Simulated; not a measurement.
# Which axis? Three views of BaZrF₆

BaZrF₆ (space group Cmme, No. 67); a = 7.766 Å, b = 11.441 Å and c = 5.597 Å. Cell and atoms were relaxed with PBE.

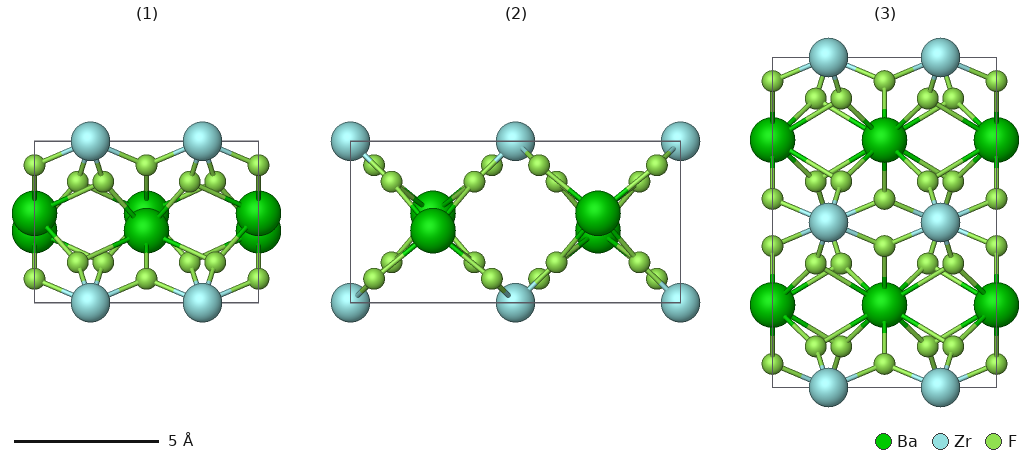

## Read from the plot

1. Panel (1) looks down which axis?
2. Panel (2) looks down which axis?
3. Panel (3) looks down which axis?

## Answers

1. Down b: its outline is spanned by a and c (7.77 by 5.60 Å), which the scale bar confirms.
2. Down a: its outline is spanned by b and c (11.44 by 5.60 Å), which the scale bar confirms.
3. Down c: its outline is spanned by a and b (7.77 by 11.44 Å), which the scale bar confirms.

Atoms that lie behind one another merge in such a view: the 46 balls drawn show at 26 places down a, 24 places down b and 40 places down c.

The run says nothing on whether this crystal structure is the stable one.

Cost of the run (cell relaxation, PBE, BaZrF6, 16 atoms, k-mesh 4×4×5, cutoff 420 eV): 92 s of wall time on 1 thread of AMD EPYC 9R45 (Zen 5), shared host.
